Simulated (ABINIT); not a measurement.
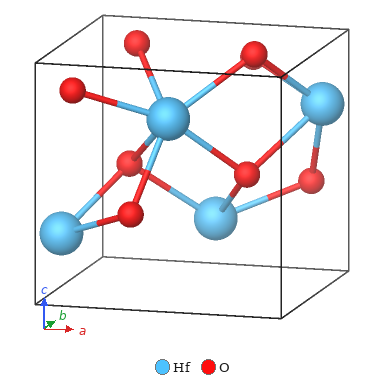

System: HfO₂, space group Pca2_1 (No. 29). The picture shows the cell.

Input file:
```
# Datasets
ndtset 3

# Pseudopotentials
pp_dirpath "./"
pseudos "Hf.upf, O.upf"

# Structure
acell 3*1.0 Angstrom
rprim
     5.1440361600     0.0000000000     0.0000000000
     0.0000000000     4.9443073400     0.0000000000
     0.0000000000     0.0000000000     4.9590476500
ntypat 2
znucl 72 8
natom 12
typat 1 1 1 1 2 2 2 2 2 2 2 2
chkprim 0
chksymtnons 0
tolsym 1.0e-6
xred
   0.0328465300   0.2681036200   0.2429007100
   0.4671534700   0.2681036200   0.7429007100
   0.5328465300   0.7318963800   0.2429007100
   0.9671534700   0.7318963800   0.7429007100
   0.3679927100   0.0722161100   0.3797595800
   0.1320072900   0.0722161100   0.8797595800
   0.7348160900   0.4595531500   0.4903397100
   0.7651839100   0.4595531500   0.9903397100
   0.2651839100   0.5404468500   0.9903397100
   0.2348160900   0.5404468500   0.4903397100
   0.8679927100   0.9277838900   0.3797595800
   0.6320072900   0.9277838900   0.8797595800

# Plane-wave basis
ecut 42.0

# k points
ngkpt 4 4 4
nshiftk 1
shiftk 0.5 0.5 0.5

# Exchange and correlation
ixc 7

# Bands and occupations
nband 48
occopt 1

# SCF cycle
nstep 80
diemac 6.0

# Output
prteig 0
prtebands 0
prtwf 0
prtden 0
prtpot 0

# Dataset 1: ground state
kptopt1 1
tolvrs1 1.0e-15
prtwf1 1

# Dataset 2: derivatives of the wave functions by k
iscf2 -3
rfelfd2 2
rfdir2 1 1 1
getwfk2 1
kptopt2 2
nqpt2 1
qpt2 0.0 0.0 0.0
tolwfr2 1.0e-18
prtwf2 1

# Dataset 3: response at q = 0 to electric field, atomic displacements, strain
rfelfd3 3
rfphon3 1
rfstrs3 3
rfatpol3 1 12
rfdir3 1 1 1
getwfk3 1
getddk3 2
kptopt3 2
nqpt3 1
qpt3 0.0 0.0 0.0
tolvrs3 1.0e-8
```

Run as:
```bash
mpirun --bind-to none -np 4 abinit run.abi > log 2>&1
mrgddb < mrgddb.in > mrgddb.log 2>&1
anaddb anaddb.abi > anaddb.log 2>&1
```

Computed with ABINIT 10.8.3: plane-wave DFT, no spin polarisation; elastic constants in Voigt order on the axes of the given cell. Level: LDA.

```
         setting                                 value
          k mesh                                 4×4×4
     occupations                                 fixed
      potentials  PseudoDojo NC SR LDA v0.4.1 standard
     wave cutoff                               1143 eV
program settings                    cutoff over hint 1
```

Describe the result: the sound velocities against the direction of travel in the xy plane, from the elastic constants and the density.

Along x the longitudinal wave runs at 6.38 km/s and the transverse ones at 3.71 and 3.11 km/s; along y the longitudinal wave runs at 6.31 km/s and the transverse ones at 3.71 and 3.02 km/s; along z the longitudinal wave runs at 6.18 km/s and the transverse ones at 3.11 and 3.02 km/s; along x + y they run at 6.48, 3.48 and 3.07 km/s (density 11.1 g/cm³). Over all directions E runs from 282 to 388 GPa, a ratio of 1.37. E is 362 GPa along x, 350 GPa along y and 359 GPa along z, and 302 GPa along the body diagonal x + y + z. The Hill averages are K = 248 GPa and G = 127 GPa; K/G = 1.95.

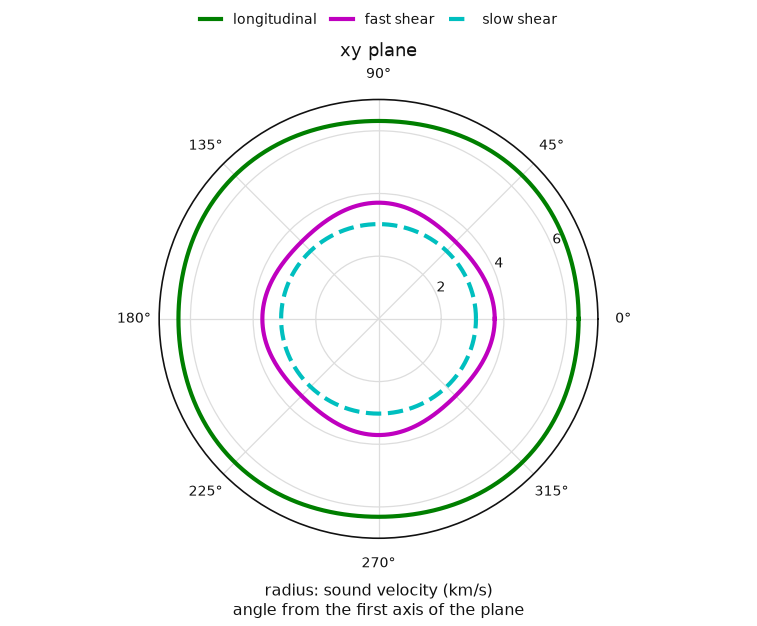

Cost: the LDA elastic-constant run behind this (12 atoms in its input) took 84 min (wall time) on 4 MPI ranks of Arm Neoverse V2. The host was shared, so the time is rough.
